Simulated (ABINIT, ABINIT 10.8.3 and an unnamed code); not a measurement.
**Do two plane-wave codes agree on SiC (P6_3mc)?**

Wanted: a cross-check of GW on SiC (P6_3mc) between programs and kinds of potentials.

Calculated with ABINIT 10.8.3 and the unnamed code; PBE and many-body steps on it, plane waves.

### Step 1. Starting point

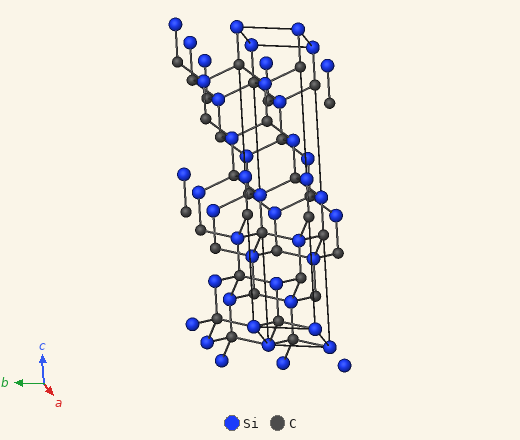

The starting structure, seen from a free direction (silicon blue, carbon dark grey). 2×2×1 cells are drawn. Bonds to atoms that aren't drawn are left out. Some periodic images of atoms are drawn too.

The cell and positions are those that the Materials Project relaxed with its own functionals (PBE, PBE+U or r2SCAN), kept fixed.

### Step 2. Empty states on the mesh, 6×6×1 mesh, 898 bands

This step: ABINIT 10.8.3; DFT, PBE, plane waves, norm-conserving pseudopotentials.

The sums over transitions need many empty states on a uniform mesh; this step solves for them.

Input file run.abi:

```
acell 3*1.0 Angstrom
rprim 
  3.076621010229 -0.000000000007 0.000000000000
  -1.538310505109 2.664431952678 0.000000000000
  0.000000000000 0.000000000000 15.098084320000
ntypat 2
znucl 14 6
natom 12
typat 1 1 1 1 1 1 2 2 2 2 2 2
xred 
  0.333333333333 0.666666666667 0.832986150000
  0.666666666667 0.333333333333 0.332986150000
  0.666666666667 0.333333333333 0.666500600000
  0.333333333333 0.666666666667 0.166500600000
  0.000000000000 0.000000000000 0.499729420000
  0.000000000000 0.000000000000 0.999729420000
  0.000000000000 0.000000000000 0.874366410000
  0.000000000000 0.000000000000 0.374366410000
  0.333333333333 0.666666666667 0.707996780000
  0.666666666667 0.333333333333 0.207996780000
  0.666666666667 0.333333333333 0.541521640000
  0.333333333333 0.666666666667 0.041521640000
pp_dirpath "pseudos"
pseudos "Si.upf, C.upf"
ecut 37
ngkpt 6 6 1
nshiftk 1
shiftk 0 0 0
kptopt 1
chksymbreak 0
iscf -2
irdden 1
istwfk *1
nband 898
nbdbuf 80
tolwfr 1e-09
nstep 60
prtvol 0
indata_prefix "in"
outdata_prefix "out"
tmpdata_prefix "tmp"
```

On the command line:

```
OMP_NUM_THREADS=1 mpirun -n 16 abinit run.abi > log
```

Numbers of over 12 decimals in the logs are rounded to 6 here.

The log of the run:

```text
.Version 10.8.3 of ABINIT. v10.8.2 released Aug 2026.

 Symmetries : space group P6_3 m c (#186); Bravais hP (primitive hexag.)
[... echo of the input left out ...]
== DATASET  1 ==================================================================
-   mpi_nproc: 16, omp_nthreads: 1 (-1 if OMP is not activated)
-    --> not optimal distribution: autoparal keyword recommended in input file <--

--- !DatasetInfo
iteration_state: {dtset: 1, }
dimensions: {natom: 12, nkpt: 7, mband: 898, nsppol: 1, nspinor: 1, nspden: 1, mpw: 9054, }
cutoff_energies: {ecut:  37.0, pawecutdg:  -1.0, }
[...]
7.32284    7.32296    7.34936    7.35951    7.36509    7.36592    7.38991    7.39335
   7.40015    7.40174    7.40942    7.41539    7.43007    7.43567    7.43975    7.44490
   7.44878    7.45791
 prteigrs : prtvol=0 or 1, do not print more k-points.

== END DATASET(S) ==============================================================
================================================================================

 -outvars: echo values of variables after computation  --------
            nband         898
             nkpt           7
          spgroup         186
 [... the other variables as echoed above ...]

 Calculation completed.
```

It took 21 min on 16 MPI ranks of AMD EPYC 7R43, shared host; peak memory 2.5 GiB; 5.7 h of CPU time.

This step gave:

```yaml
gap: 2.027 eV
k_of_the_valence_top: 0, 0, 0
k_of_the_conduction_bottom: 0.5, 0, 0
least_direct_gap: 3.130 eV
k_points_computed: 7
lowest_point_of_the_top_converged_band_above_the_valence_top: 181.4774 eV
```

On this mesh the gap is 2.027 eV.

The density comes from a self-consistent run that is not shown.

### Step 3. Screening, 6×6×1 mesh, 348 bands, screening to 176.9 eV

The RPA dielectric matrix is built and inverted for each q.

This step: RPA screening on PBE, plane waves, norm-conserving pseudopotentials.

Changes to run.abi since step 2:

```diff
@@ -30,10 +30,11 @@
 chksymbreak 0
-iscf -2
-irdden 1
 istwfk *1
-nband 898
-nbdbuf 80
-tolwfr 1e-09
-nstep 60
-prtvol 0
+occopt 1
+irdwfk 1
+optdriver 3
+nband 348
+ecuteps 6.5
+inclvkb 2
+awtr 1
+symchi 1
 indata_prefix "in"
```

The log of the run:

```text
.Version 10.8.3 of ABINIT. v10.8.2 released Aug 2026.

 Symmetries : space group P6_3 m c (#186); Bravais hP (primitive hexag.)
[... echo of the input left out ...]
== DATASET  1 ==================================================================
-   mpi_nproc: 16, omp_nthreads: 1 (-1 if OMP is not activated)

--- !DatasetInfo
iteration_state: {dtset: 1, }
dimensions: {natom: 12, nkpt: 7, mband: 348, nsppol: 1, nspinor: 1, nspden: 1, mpw: 9054, }
cutoff_energies: {ecut:  37.0, pawecutdg:  -1.0, }
electrons: {nelect:   4.80000000E+01, charge:   0.00000000E+00, occopt:   1.00000000E+00, tsmear:   1.00000000E-02, }

 SCREENING: Calculation of the susceptibility and dielectric matrices

 Based on a program developped by R.W. Godby, V. Olevano, G. Onida, and L. Reining.
 Incorporated in ABINIT by V. Olevano, G.-M. Rignanese, and M. Torrent.
.Using double precision arithmetic ; gwpc =  8

[... cell and pseudopotentials left out ...]
--------------------------------------------------------------------------------

 ==== K-mesh for the wavefunctions ====
 Number of points in the irreducible wedge :     7
[... list of points left out ...]
 Together with 12 symmetry operations and time-reversal symmetry
 yields    36 points in the full Brillouin Zone.

 ==== Q-mesh for the screening function ====
 Number of points in the irreducible wedge :     7
[... list of points left out ...]
 Together with 12 symmetry operations and time-reversal symmetry
 yields    36 points in the full Brillouin Zone.

 setmesh: FFT mesh size selected  =    20x   20x  120
          total number of points  =        48000

 vcoul_init : cutoff-mode = AUXILIARY_FUNCTION
 q-points for optical limit:   1
     1)      0.000010    0.000020    0.000030

- screening: taking advantage of time-reversal symmetry
- Maximum band index for partially occupied states nbvw = 24
- Remaining bands to be divided among processors   nbcw = 324
- Number of bands treated by each node ~20

 Number of electrons calculated from density =   48.0000; Expected =   48.0000
 average of density, n =  0.057470
 r_s =    1.6075
 omega_plasma =   23.1248 [eV]

 calculating chi0 at frequencies [eV] :
  1    0.000000E+00    0.000000E+00
  2    0.000000E+00    2.312478E+01

--------------------------------------------------------------------------------
  q-point number  1        q = ( 0.000000, 0.000000, 0.000000) [r.l.u.]
--------------------------------------------------------------------------------
[... chi0 elements left out ...]
 For q-point:  0.000010 0.000020 0.000030
  dielectric constant =   6.9587
  dielectric constant without local fields =   7.6139

  Average fulfillment of the sum rule on Im[epsilon] for q-point    1 :     91.26  [%]
[... wings left out ...]
  q-point number  2        q = ( 0.166667, 0.000000, 0.000000) [r.l.u.]
--------------------------------------------------------------------------------
[... chi0 elements left out ...]
  Average fulfillment of the sum rule on Im[epsilon] for q-point    2 :     91.36  [%]

 [... 5 further q-points ...]
```

Elapsed: 2 min, on 16 MPI ranks; peak memory 7.5 GiB.

This step gave:

```yaml
eps_infinity_with_local_fields_on_this_mesh_along_the_program_s_q_direction: 6.959
the_same_without_local_fields: 7.614
plasma_frequency: 23.12 eV
plane_waves_in_the_screening_matrix: 675
```

Local fields lower ε∞ by 9 %. On a Γ-centred mesh this coarse the value itself is usually too large, while a short band sum pulls it down.

### Step 4. ABINIT, norm-conserving, Godby-Needs plasmon pole

The self-energy is evaluated for the states that the input lists, and the levels follow from it, in one-shot runs by the linearised quasiparticle equation.

This step: G0W0 on PBE, plane waves, norm-conserving pseudopotentials.

Changes to run.abi since step 3:

```diff
@@ -33,8 +33,17 @@
 irdwfk 1
-optdriver 3
+optdriver 4
 nband 348
+gwcalctyp 0
+ecutsigx 37
+symsigma 1
+nkptgw 2
+kptgw 
+  0.0000000000 0.0000000000 0.0000000000
+  0.5000000000 0.0000000000 0.0000000000
+bdgw 
+  23 26
+  23 26
 ecuteps 6.5
-inclvkb 2
-awtr 1
-symchi 1
+irdscr 1
+ppmodel 1
 indata_prefix "in"
```

The log of the run:

```text
.Version 10.8.3 of ABINIT. v10.8.2 released Aug 2026.

 Symmetries : space group P6_3 m c (#186); Bravais hP (primitive hexag.)
[... echo of the input left out ...]
== DATASET  1 ==================================================================
-   mpi_nproc: 16, omp_nthreads: 1 (-1 if OMP is not activated)

--- !DatasetInfo
iteration_state: {dtset: 1, }
dimensions: {natom: 12, nkpt: 7, mband: 348, nsppol: 1, nspinor: 1, nspden: 1, mpw: 9054, }
cutoff_energies: {ecut:  37.0, pawecutdg:  -1.0, }
electrons: {nelect:   4.80000000E+01, charge:   0.00000000E+00, occopt:   1.00000000E+00, tsmear:   1.00000000E-02, }

 SIGMA: Calculation of the GW corrections

 Based on a program developped by R.W. Godby, V. Olevano, G. Onida, and L. Reining.
 Incorporated in ABINIT by V. Olevano, G.-M. Rignanese, and M. Torrent.
.Using double precision arithmetic ; gwpc =  8

[... cell and pseudopotentials left out ...]
--------------------------------------------------------------------------------

 ==== K-mesh for the wavefunctions ====
 Number of points in the irreducible wedge :     7
[... list of points left out ...]
 Together with 12 symmetry operations and time-reversal symmetry
 yields    36 points in the full Brillouin Zone.

 ==== Q-mesh for screening function ====
 Number of points in the irreducible wedge :     7
[... list of points left out ...]
 Together with 12 symmetry operations and time-reversal symmetry
 yields    36 points in the full Brillouin Zone.

 vcoul_init : cutoff-mode = AUXILIARY_FUNCTION
 q-points for optical limit:   1
     1)      0.000010    0.000020    0.000030
 setmesh: FFT mesh size selected  =    27x   27x  160
          total number of points  =       116640

 Number of electrons calculated from density =   48.0000; Expected =   48.0000
 average of density, n =  0.057470
 r_s =    1.6075
 omega_plasma =   23.1248 [eV]

 === KS Band Gaps ===
  >>>> For spin  1
   Minimum direct gap =   3.1302 [eV], located at k-point      :   0.5000  0.0000  0.0000
   Fundamental gap    =   2.0267 [eV], Top of valence bands at :   0.0000  0.0000  0.0000
                                       Bottom of conduction at :   0.5000  0.0000  0.0000
 SIGMA fundamental parameters:
 PLASMON POLE MODEL  1
 number of plane-waves for SigmaX                 8941
 number of plane-waves for SigmaC and W            675
 number of plane-waves for wavefunctions          8941
 number of bands                                   348
 number of independent spin polarizations            1
 number of spinorial components                      1
 number of k-points in IBZ                           7
 number of q-points in IBZ                           7
 number of symmetry operations                      12
 number of k-points in BZ                           36
 number of q-points in BZ                           36
 number of frequencies for dSigma/dE                 9
 frequency step for dSigma/dE [eV]                0.25
 number of omega for Sigma on real axis              0
 max omega for Sigma on real axis  [eV]           0.00
 zcut for avoiding poles [eV]                     0.10

 EPSILON^-1 parameters (SCR file):
 dimension of the eps^-1 matrix on file            675
 dimension of the eps^-1 matrix used               675
 number of plane-waves for wavefunctions          8941
 number of bands                                   348
 number of q-points in IBZ                           7
 number of frequencies                               2
 number of real frequencies                          1
 number of imag frequencies                          1

 matrix elements of self-energy operator (all in [eV])

 Perturbative Calculation

--- !SelfEnergy_ee
iteration_state: {dtset: 1, }
kpoint     : [   0.000,    0.000,    0.000, ]
spin       : 1
KS_gap     :    5.203
QP_gap     :    6.066
Delta_QP_KS:    0.864
data: !SigmaeeData |
     Band     E0 <VxcDFT>   SigX SigC(E0)      Z dSigC/dE  Sig(E)    E-E0       E
       23   6.915 -14.969 -17.624   2.118   0.793  -0.261 -15.395  -0.426   6.489
       24   6.915 -14.969 -17.624   2.118   0.793  -0.261 -15.395  -0.426   6.489
       25  12.118 -12.157  -6.935  -4.680   0.806  -0.241 -11.720   0.438  12.555
       26  12.288 -12.102  -6.844  -4.723   0.805  -0.242 -11.671   0.431  12.719

--- !SelfEnergy_ee
iteration_state: {dtset: 1, }
kpoint     : [   0.500,    0.000,    0.000, ]
spin       : 1
KS_gap     :    3.130
QP_gap     :    3.960
Delta_QP_KS:    0.830
data: !SigmaeeData |
     Band     E0 <VxcDFT>   SigX SigC(E0)      Z dSigC/dE  Sig(E)    E-E0       E
       23   5.248 -13.924 -17.012   2.318   0.791  -0.264 -14.533  -0.609   4.640
       24   5.811 -14.516 -17.634   2.396   0.790  -0.266 -15.087  -0.571   5.241
       25   8.942 -10.944  -6.767  -3.860   0.817  -0.224 -10.685   0.259   9.201
       26   9.134 -10.790  -6.503  -3.970   0.818  -0.222 -10.530   0.260   9.394

== END DATASET(S) ==============================================================
================================================================================

 -outvars: echo values of variables after computation  --------
           etotal      0.0000000000E+00
            nband         348
             nkpt           7
          spgroup         186
 [... the other variables as echoed above ...]

 Calculation completed.
```

The job ended after 42 s (16 MPI ranks; peak memory 7.1 GiB).

This step gave:

- G0W0 gap on the points computed: 2.712 eV
- starting gap on the mesh: 2.027 eV
- k of the valence top: 0, 0, 0
- k of the conduction bottom: 0.5, 0, 0
- Z at the valence top: 0.793
- Z at the conduction bottom: 0.817
- least direct G0W0 gap on the computed points: 3.960 eV

The gap on the mesh goes from 2.03 eV to 2.71 eV, a correction of +0.69 eV.

### Step 5. Screening, 6×6×1 mesh, 348 bands, screening to 176.9 eV

This step: RPA screening on PBE, plane waves, norm-conserving pseudopotentials.

Changes to run.abi since step 4:

```diff
@@ -33,17 +33,14 @@
 irdwfk 1
-optdriver 4
+optdriver 3
 nband 348
-gwcalctyp 0
-ecutsigx 37
-symsigma 1
-nkptgw 2
-kptgw 
-  0.0000000000 0.0000000000 0.0000000000
-  0.5000000000 0.0000000000 0.0000000000
-bdgw 
-  23 26
-  23 26
 ecuteps 6.5
-irdscr 1
-ppmodel 1
+inclvkb 2
+awtr 1
+symchi 1
+gwcalctyp 2
+nfreqre 16
+freqremax 40 eV
+nfreqim 8
+spmeth 1
+nomegasf 120
 indata_prefix "in"
```

The log of the run:

```text
.Version 10.8.3 of ABINIT. v10.8.2 released Aug 2026.

 Symmetries : space group P6_3 m c (#186); Bravais hP (primitive hexag.)
[... echo of the input left out ...]
== DATASET  1 ==================================================================
-   mpi_nproc: 16, omp_nthreads: 1 (-1 if OMP is not activated)

--- !DatasetInfo
iteration_state: {dtset: 1, }
dimensions: {natom: 12, nkpt: 7, mband: 348, nsppol: 1, nspinor: 1, nspden: 1, mpw: 9054, }
cutoff_energies: {ecut:  37.0, pawecutdg:  -1.0, }
electrons: {nelect:   4.80000000E+01, charge:   0.00000000E+00, occopt:   1.00000000E+00, tsmear:   1.00000000E-02, }

 SCREENING: Calculation of the susceptibility and dielectric matrices

 Based on a program developped by R.W. Godby, V. Olevano, G. Onida, and L. Reining.
 Incorporated in ABINIT by V. Olevano, G.-M. Rignanese, and M. Torrent.
.Using double precision arithmetic ; gwpc =  8

[... cell and pseudopotentials left out ...]
--------------------------------------------------------------------------------

 ==== K-mesh for the wavefunctions ====
 Number of points in the irreducible wedge :     7
[... list of points left out ...]
 Together with 12 symmetry operations and time-reversal symmetry
 yields    36 points in the full Brillouin Zone.

 ==== Q-mesh for the screening function ====
 Number of points in the irreducible wedge :     7
[... list of points left out ...]
 Together with 12 symmetry operations and time-reversal symmetry
 yields    36 points in the full Brillouin Zone.

 setmesh: FFT mesh size selected  =    20x   20x  120
          total number of points  =        48000

 vcoul_init : cutoff-mode = AUXILIARY_FUNCTION
 q-points for optical limit:   1
     1)      0.000010    0.000020    0.000030

- screening: taking advantage of time-reversal symmetry
- Maximum band index for partially occupied states nbvw = 24
- Remaining bands to be divided among processors   nbcw = 324
- Number of bands treated by each node ~20

 Number of electrons calculated from density =   48.0000; Expected =   48.0000
 average of density, n =  0.057470
 r_s =    1.6075
 omega_plasma =   23.1248 [eV]

 calculating chi0 at frequencies [eV] :
  1    0.000000E+00    0.000000E+00
  2    2.666667E+00    0.000000E+00
  3    5.333333E+00    0.000000E+00
[...]
23    0.000000E+00    5.889480E+01
 24    0.000000E+00    8.292452E+01

--------------------------------------------------------------------------------
  q-point number  1        q = ( 0.000000, 0.000000, 0.000000) [r.l.u.]
--------------------------------------------------------------------------------
[... chi0 elements left out ...]
  [... further frequencies ...]

 No. of calculated frequencies >  15, stop printing
 For q-point:  0.000010 0.000020 0.000030
  dielectric constant =   6.9934
  dielectric constant without local fields =   7.6539

  Average fulfillment of the sum rule on Im[epsilon] for q-point    1 :     91.26  [%]
[... wings left out ...]
  q-point number  2        q = ( 0.166667, 0.000000, 0.000000) [r.l.u.]
--------------------------------------------------------------------------------
[... chi0 elements left out ...]
  [... further frequencies ...]

 No. of calculated frequencies >  15, stop printing
  Average fulfillment of the sum rule on Im[epsilon] for q-point    2 :     91.36  [%]

 [... 5 further q-points ...]
```

Elapsed: 8.8 min, on 16 MPI ranks; peak memory 12 GiB.

This step gave:

```yaml
eps_infinity_with_local_fields_on_this_mesh_along_the_program_s_q_direction: 6.993
the_same_without_local_fields: 7.654
plasma_frequency: 23.12 eV
plane_waves_in_the_screening_matrix: 675
```

(Continued in part 2 of 2.)

[Paths, hosts, dates, memory and timing lines, banners, echoed tables and standing remarks are left out of the program output.]

[Logs are printed without paths, hosts, clocks, repeated set-up lines and the standing remarks that a program may print on its own settings, such as how far it seeks lower states.]

[Runs of the session that timed out or met a known fault of the program may be left out.]

[Hosts, paths, dates, database ids (printed as entryN), source tags and the programs' standing remarks are cut or masked in the printed files.]

[G0W0 gaps are taken among the corrected bands and points alone; a level outside them can change the order at an edge.]

[Where the unnamed code stands beside ABINIT at settings called matched, ABINIT's density can come from a denser mesh and the files from another edition; pairs whose starting gaps differed by over 0.03 eV were left out, so agreement reads better than it is.]
